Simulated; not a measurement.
Hf3N4: single-point calculation

System: Hf3N4 (14 atoms in the cell).
Method: DFT, r2SCAN, plane waves, PAW, no spin polarisation.

The structure derives from a Materials Project entry.

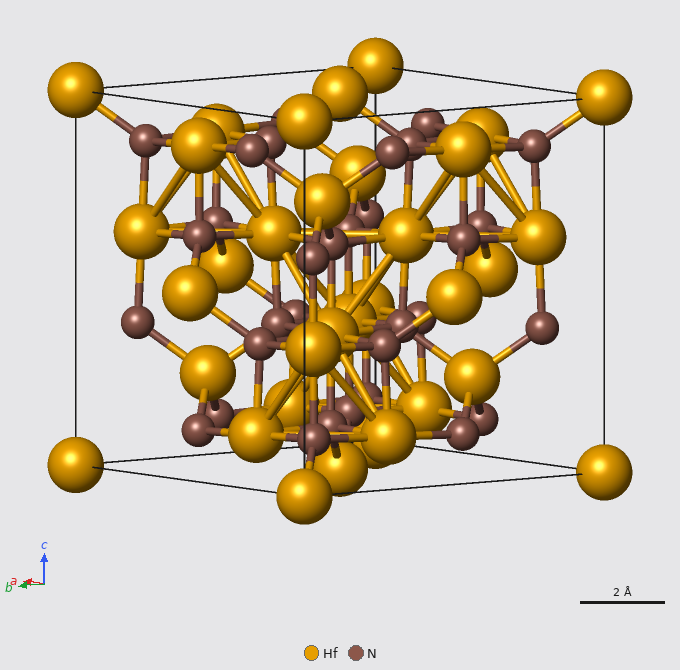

Figure 1. The structure as given in the input (ball-and-stick view of the cell 4 times as large as that of the calculation, set on its symmetry axes, seen at an oblique angle). Near neighbours in the crystal (not all of them lie inside the picture): Hf has 6 Hf at 3.20 Å and 6 N at 2.19 Å; Hf has 4 N at 2.08 Å; N has 4 Hf at 2.08 to 2.19 Å.

The input:
```yaml
crystal:
  lattice:
    - [0.0, 4.5211550953, 4.5211550953]
    - [4.5211550953, 0.0, 4.5211550953]
    - [4.5211550953, 4.5211550953, 0.0]
  atoms:
    - { symbol: Hf, position: [0.625, 0.625, 0.125] }
    - { symbol: Hf, position: [0.625, 0.625, 0.625] }
    - { symbol: Hf, position: [0.25, 0.25, 0.25] }
    - { symbol: Hf, position: [0.625, 0.125, 0.625] }
    - { symbol: Hf, position: [0.0, 0.0, 0.0] }
    - { symbol: Hf, position: [0.125, 0.625, 0.625] }
    - { symbol: "N", position: [0.8672590402, 0.8672590402, 0.3982228795] }
    - { symbol: "N", position: [0.8672590402, 0.3982228795, 0.8672590402] }
    - { symbol: "N", position: [0.3982228795, 0.8672590402, 0.8672590402] }
    - { symbol: "N", position: [0.8672590402, 0.8672590402, 0.8672590402] }
    - { symbol: "N", position: [0.3827409598, 0.3827409598, 0.3827409598] }
    - { symbol: "N", position: [0.8517771205, 0.3827409598, 0.3827409598] }
    - { symbol: "N", position: [0.3827409598, 0.3827409598, 0.8517771205] }
    - { symbol: "N", position: [0.3827409598, 0.8517771205, 0.3827409598] }
basis:
  ecutwfc: 500
  xc_grid: 4
kpoints:
  mp_grid: { grid: [6, 6, 6] }
hamiltonian:
  xc: r2scan
scf:
  occupations: { method: gaussian, width: 0.02 }
output:
  forces: true
  eigenvalues: true
  stress: true
```

Command:
```bash
dft run input.yaml --threads 1 --pin off --max-ram 3072MiB --backend cpu --events-out ev --progress --plain --runs-dir out
```

What the program printed:
```
Engine: dft, x86_64-unknown-linux-gnu
Pseudopotentials: kind: paw
Pseudopotential: Hf, paw, valence charge 26, recommended cutoff 500 eV (meta_gga), Hf.paw
Pseudopotential: N, paw, valence charge 5, recommended cutoff 500 eV (meta_gga), N.paw
Functional definition: r2SCAN
  parameter k0 = 0.174
  parameter k1 = 0.065
  parameter a1 = 4.9479
  exchange = r2scan_x(k0 = k0, k1 = k1, a1 = a1)
  correlation = r2scan_c
Crystal: 14 atoms, lattice volume = 184.832 Å³
Basis set: ecut = 500 eV, 4645 PW (Γ), exchange–correlation on 192×192×192 points (64 copies of the dense FFT grid, shifted against one another)
Bands: 118, of which v1, the nominal top of the filled ones, is band 98 counted from 1 (97 counted from 0)
Symmetry: 48 space group operations
Space group: Fd-3m (ITA 227), of the structure as read, at distance tolerance 5.7e-5 Å
k-points: 16 of 216
Non-local potential: Hf, projectors of the file, l = 0: 3, l = 1: 2, l = 2: 2, l = 3: 3
Non-local potential: N, projectors of the file, l = 0: 2, l = 1: 2, l = 2: 1
PAW form: soft (Blöchl's): semilocal exchange-correlation on the pseudo side does not see the compensation charge
PAW frozen core: Hf, regenerated for the run's functional (the file was generated under x = pbe(κ = 0.804, μ = 0.2195149727645171), c = pbe(β = 0.06672455060314922))
PAW frozen core: N, regenerated for the run's functional (the file was generated under x = pbe(κ = 0.804, μ = 0.2195149727645171), c = pbe(β = 0.06672455060314922))
PAW one-centre angular grid: Hf, 974 points (default); XC on 160 Gauss nodes
PAW one-centre angular grid: N, 302 points (default); XC on 160 Gauss nodes
Initial density: superposition of atomic densities (neutral atoms: chi_scale 0, normalization atom), corrected by the library's trained network
Initial wavefunctions: pseudopotential atomic-orbital guess
Functional: x = r2scan, c = r2scan; τ floored in thin density (d = 2e-4 eV/Å³)
SCF iter   1: F=—  HF=-97502.747570 eV  |F-HF|=—  |Δ(HF+E_count)|=         —  Δρ=1.30e-2  dr2=3.19e-1  dr2_τ=1.18e0  ethr=1.77e-3  ⟨swp⟩=5.7  Hψ=5613  notcnv=0  defer=43
preconditioner: auto → Resta (q_TF=auto, 2.755 Å⁻¹)  ε∞=5.1  [insulator: Δε(μ)=1.405 eV  Ē_g=18.193 eV  σ=0.020 eV  W_gap=1.00  n_scr=58 (ndim 8)  ℏωp=37.0 eV  f_vac=0.027  D(μ)=0.00/eV (n_scr^D=0)  ε∞_Penn≈5.1]
SCF iter   2: F=—  HF=-97502.870972 eV  |F-HF|=—  |Δ(HF+E_count)|=   1.23e-1  Δρ=6.35e-3  dr2=6.51e-2  dr2_τ=8.49e-3  ethr=1.63e-4  ⟨swp⟩=2.0  Hψ=3835  notcnv=0  defer=229
SCF iter   3: F=—  HF=-97502.868006 eV  |F-HF|=—  |Δ(HF+E_count)|=   2.97e-3  Δρ=3.88e-3  dr2=1.48e-2  dr2_τ=2.03e-3  ethr=3.32e-5  ⟨swp⟩=2.0  Hψ=2806  notcnv=0  defer=149
automatic band count: iteration 3 solves 113 bands in place of 118: the levels show a gap, and the empty bands left out lie too high to hold charge; the band table lists the bands solved (type scf.n_extra_bands for more)
SCF iter   4: F=—  HF=-97502.868571 eV  |F-HF|=—  |Δ(HF+E_count)|=   5.65e-4  Δρ=1.17e-3  dr2=1.90e-3  dr2_τ=3.60e-4  ethr=7.53e-6  ⟨swp⟩=2.0  Hψ=2798  notcnv=0  defer=149
SCF iter   5: F=—  HF=-97502.868713 eV  |F-HF|=—  |Δ(HF+E_count)|=   1.42e-4  Δρ=2.55e-4  dr2=8.84e-5  dr2_τ=8.49e-6  ethr=9.68e-7  ⟨swp⟩=2.0  Hψ=2843  notcnv=0  defer=149
SCF iter   6: F=—  HF=-97502.868542 eV  |F-HF|=—  |Δ(HF+E_count)|=   1.71e-4  Δρ=5.16e-5  dr2=3.92e-6  dr2_τ=4.04e-7  ethr=4.51e-8  ⟨swp⟩=2.0  Hψ=2882  notcnv=0  defer=149
SCF iter   7: F=—  HF=-97502.868544 eV  |F-HF|=—  |Δ(HF+E_count)|=   2.12e-6  Δρ=1.48e-5  dr2=3.40e-7  dr2_τ=2.69e-8  ethr=2.00e-9  ⟨swp⟩=2.0  Hψ=3197  notcnv=0  defer=149
SCF iter   8: F=—  HF=-97502.868544 eV  |F-HF|=—  |Δ(HF+E_count)|=   1.45e-7  Δρ=6.49e-6  dr2=8.86e-8  dr2_τ=7.87e-9  ethr=5.10e-11  ⟨swp⟩=10.2  Hψ=8553  notcnv=0
SCF iter   9: F=-97502.868544 eV  HF=-97502.868544 eV  |F-HF|=8.61e-9  |Δ(HF+E_count)|=   1.86e-7  Δρ=2.45e-6  dr2=1.32e-8  dr2_τ=1.97e-9  ethr=4.52e-11  ⟨swp⟩=4.9  Hψ=7005  notcnv=0
SCF 1 converged in 9 iterations: F = -97502.868544 eV  dr2 = 1.32e-8
  greatest PAW one-centre occupation: 0.998 electrons in one spin orbital (limit 2), on the Hf atom at site 4 (counted from 0), in its partial waves of l = 3
```

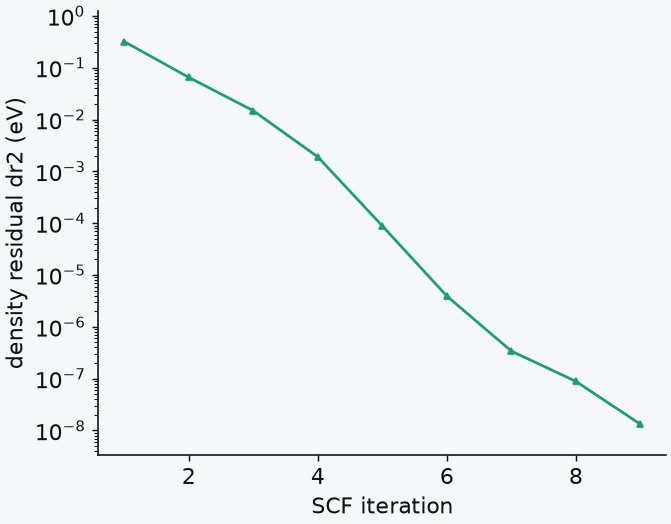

Figure 2. Convergence of the self-consistent field: density residual dr2 against the SCF iteration. The residual falls at every step.

```
SCF converged after 9 iterations
Free energy (F): -97502.868544 eV
Harris-Foulkes:  -97502.868544 eV  (|F-HF|=8.61e-9)
Internal energy: -97502.868544 eV  (E = F + TS)
E sigma→0 (E₀):  -97502.868544 eV
Fermi energy:    16.472754 eV
--- Per-component energies (eV) ---
  E_band       = -22.814974
  E_kinetic    = 3586.711312
  E_local      = -34664.915396  (includes V_loc(G=0)·N_el)
  E_nonlocal   = -7123.385526
  E_hartree    = 16063.448527
  E_xc         = -2183.157106
  E_vxc        = -2442.530757  (∫ρ·V_xc dr)
  E_paw        = -42744.607797  (= ΣΔE_a)
  E_vpaw       = 8369.486076  (= ΣTr[D̂ρ^β])
  E_aug_tail   = 0.000140  (compensation charges beyond the density's cutoff)
  E_vtau       = 124.925823  (kinetic-family band-sum trace: ∫τ·v_τ [+ j·A + Jᵃ·Aᵃ] dr)
  E_ewald      = -30438.655313
  E_core_change = 1.692614  (= ΣΔE_core)
  E_smearing   = -0.000000  (= −TS)
  E_closure    = 0.000000  (closes the sum)
  Σ components = -97502.868544   (vs F -97502.868544, Δ=0.00e0)
--- Forces (eV/Å), atoms counted from 1 ---
  atom   1  Hf     0.00000000     0.00000000     0.00000000
  atom   2  Hf     0.00000000    -0.00000000    -0.00000000
  atom   3  Hf     0.00000000     0.00000000    -0.00000000
  atom   4  Hf     0.00000000    -0.00000000     0.00000000
  atom   5  Hf    -0.00000000     0.00000000     0.00000000
  atom   6  Hf     0.00000000    -0.00000000     0.00000000
  atom   7  N      0.00028979     0.00028979    -0.00028979
  atom   8  N      0.00028979    -0.00028979     0.00028979
  atom   9  N     -0.00028979     0.00028979     0.00028979
  atom  10  N     -0.00028979    -0.00028979    -0.00028979
  atom  11  N      0.00028979     0.00028979     0.00028979
  atom  12  N      0.00028979    -0.00028979    -0.00028979
  atom  13  N     -0.00028979    -0.00028979     0.00028979
  atom  14  N     -0.00028979     0.00028979    -0.00028979
  max |Σ_I F_I| component: 4.80e-17 eV/Å
--- Stress (GPa, compression-positive) ---
       -0.009945      -0.000000       0.000000
       -0.000000      -0.009945       0.000000
       -0.000000       0.000000      -0.009945
  P = ⅓ Tr σ = -0.0099 GPa (-0.099 kbar)
--- Band table (eV; the first three rows and the last of 16) ---
  k-point 0: bands = ["-46.8840", "-46.8821", "-46.7783", "-46.7365", "-46.7365", "-46.7365", "-15.4567", "-15.1503", "-15.1503", "-15.1503", "-15.0050", "-15.0050", "-15.0050", "-14.9239", "-14.9239", "-14.9239", "-14.8862", "-14.8862", "-14.6505", "-14.6505", "-14.6505", "-14.5939", "-14.5939", "-14.5939", "0.5725", "1.9136", "1.9136", "1.9136", "2.6265", "2.7295", "2.7295", "2.7295", "4.7189", "4.7189", "4.7189", "4.7218", "4.7220", "4.7220", "4.7220", "4.7263", "4.7263", "4.7263", "4.7332", "4.7332", "4.7332", "4.7658", "4.8591", "4.8737", "4.8737", "4.8748", "4.8748", "4.8748", "4.8840", "4.8840", "4.8840", "4.8851", "4.8851", "4.8851", "4.8992", "4.8992", "4.8992", "4.9168", "4.9168", "4.9192", "4.9208", "4.9208", "4.9208", "4.9326", "4.9326", "4.9326", "5.0690", "5.0690", "5.0690", "5.0822", "9.8622", "10.9333", "10.9333", "10.9333", "12.3258", "12.3258", "12.6087", "12.6605", "12.6605", "12.7384", "12.7384", "12.7384", "13.5051", "13.5051", "13.5051", "14.1711", "14.1711", "14.1711", "15.1648", "15.1648", "15.1648", "15.6677", "15.6677", "15.6677", "17.1169", "17.1169", "19.0854", "20.0089", "20.0089", "20.0089", "20.6180", "20.9694", "20.9694", "20.9694", "21.1631", "21.1631", "21.3870", "21.3870", "22.6333"]
  k-point 1: bands = ["-46.8839", "-46.8822", "-46.7763", "-46.7386", "-46.7365", "-46.7365", "-15.4259", "-15.1378", "-15.1361", "-15.1361", "-15.0106", "-15.0106", "-14.9937", "-14.9357", "-14.9227", "-14.9227", "-14.8735", "-14.8735", "-14.6692", "-14.6692", "-14.6505", "-14.6437", "-14.5994", "-14.5994", "0.6981", "1.8783", "1.9571", "1.9571", "2.5336", "2.6904", "2.6904", "2.7131", "4.7191", "4.7193", "4.7193", "4.7213", "4.7226", "4.7226", "4.7226", "4.7258", "4.7258", "4.7262", "4.7323", "4.7323", "4.7332", "4.7657", "4.8606", "4.8741", "4.8741", "4.8748", "4.8775", "4.8775", "4.8842", "4.8842", "4.8850", "4.8873", "4.8873", "4.8873", "4.8992", "4.8992", "4.8992", "4.9176", "4.9181", "4.9181", "4.9201", "4.9231", "4.9231", "4.9288", "4.9288", "4.9326", "5.0460", "5.0579", "5.0579", "5.0714", "10.0647", "11.0145", "11.0145", "11.1092", "12.2898", "12.2898", "12.5164", "12.5927", "12.5927", "12.7412", "12.8221", "12.8221", "13.4215", "13.4656", "13.4656", "14.0427", "14.2669", "14.2669", "14.8730", "14.8730", "15.2275", "15.2914", "15.5307", "15.5307", "17.5499", "17.5499", "19.1086", "20.0482", "20.1524", "20.1524", "20.6692", "20.7986", "20.7986", "21.0697", "21.0877", "21.0877", "21.3191", "21.3191", "22.3533"]
  k-point 2: bands = ["-46.8836", "-46.8824", "-46.7714", "-46.7437", "-46.7365", "-46.7365", "-15.3611", "-15.1089", "-15.1089", "-15.0835", "-15.0133", "-15.0133", "-14.9808", "-14.9519", "-14.9210", "-14.9210", "-14.8419", "-14.8419", "-14.7734", "-14.7236", "-14.7236", "-14.6504", "-14.6062", "-14.6062", "1.0320", "1.8113", "2.0630", "2.0630", "2.1807", "2.5933", "2.5933", "2.7613", "4.7195", "4.7203", "4.7203", "4.7208", "4.7234", "4.7236", "4.7236", "4.7249", "4.7249", "4.7259", "4.7300", "4.7300", "4.7339", "4.7642", "4.8639", "4.8742", "4.8742", "4.8743", "4.8841", "4.8841", "4.8856", "4.8856", "4.8868", "4.8911", "4.8911", "4.8934", "4.8992", "4.8992", "4.9048", "4.9116", "4.9179", "4.9179", "4.9194", "4.9194", "4.9200", "4.9324", "4.9349", "4.9349", "4.9854", "5.0323", "5.0323", "5.0675", "10.5757", "11.2006", "11.2006", "11.4827", "12.1935", "12.2259", "12.2259", "12.5502", "12.5502", "12.8136", "12.8136", "12.8404", "13.2803", "13.5209", "13.5209", "13.8809", "14.3023", "14.3075", "14.3075", "14.4709", "14.4709", "15.3349", "15.3349", "15.5212", "18.3753", "18.3753", "18.8048", "20.0410", "20.1659", "20.1659", "20.5226", "20.5226", "20.8489", "20.8489", "20.8642", "21.4106", "21.4106", "21.9018", "22.1314"]
  k-point 15: bands = ["-46.8829", "-46.8829", "-46.7576", "-46.7576", "-46.7365", "-46.7365", "-15.1632", "-15.1632", "-15.0551", "-15.0551", "-15.0258", "-15.0258", "-14.9718", "-14.9718", "-14.9113", "-14.9113", "-14.8298", "-14.8298", "-14.7981", "-14.7981", "-14.7283", "-14.7283", "-14.6442", "-14.6442", "1.7040", "1.7040", "2.0039", "2.0039", "2.3301", "2.3301", "2.5025", "2.5025", "4.7206", "4.7206", "4.7217", "4.7217", "4.7232", "4.7232", "4.7245", "4.7245", "4.7265", "4.7265", "4.7304", "4.7304", "4.7413", "4.7413", "4.8725", "4.8725", "4.8748", "4.8748", "4.8855", "4.8855", "4.8895", "4.8895", "4.8972", "4.8972", "4.8990", "4.8990", "4.8998", "4.8998", "4.9067", "4.9067", "4.9115", "4.9115", "4.9158", "4.9158", "4.9182", "4.9182", "4.9601", "4.9601", "4.9832", "4.9832", "5.0038", "5.0038", "11.4762", "11.4762", "11.6338", "11.6338", "11.8966", "11.8966", "12.3328", "12.3328", "12.6125", "12.6125", "13.0375", "13.0375", "13.0895", "13.0895", "13.6162", "13.6162", "13.8388", "13.8388", "14.4362", "14.4362", "14.6660", "14.6660", "15.4696", "15.4696", "18.9270", "18.9270", "19.4367", "19.4367", "20.1415", "20.1415", "20.2283", "20.2283", "21.0382", "21.0382", "21.1942", "21.1942", "21.4523", "21.4523", "21.7341"]
```

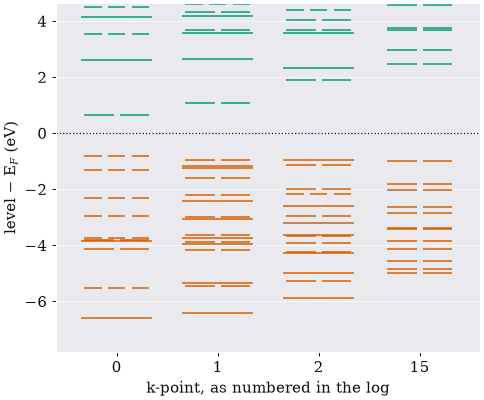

Figure 3. Kohn–Sham levels near the Fermi level (dotted) at the few k-points that the log prints; levels within 0.02 eV of each other stand side by side. Among these points the highest filled and lowest empty levels are 1.45 eV apart; the gap on the full mesh, 1.29 eV, has an edge at a point that isn't printed.

Results in brief:

```tsv
quantity	value
outcome	converged
space group (tolerance 0.01 Å)	Fd-3m (227)
electrons treated	196
free energy	−97502.8685 eV
Fermi energy	16.473 eV
gap on the k-point mesh	1.29 eV
pressure	−0.01 GPa
largest force (length of the vector)	0.001 eV/Å
hardware	1 thread of Intel Xeon (Sapphire Rapids), 32 GiB of memory available, shared host
wall time	31 s
peak memory	1.2 GiB
```

Notes:

Settings chosen away from the usual ones: basis.xc_grid set to 4. Spin–orbit coupling is left out, which matters for Hf.
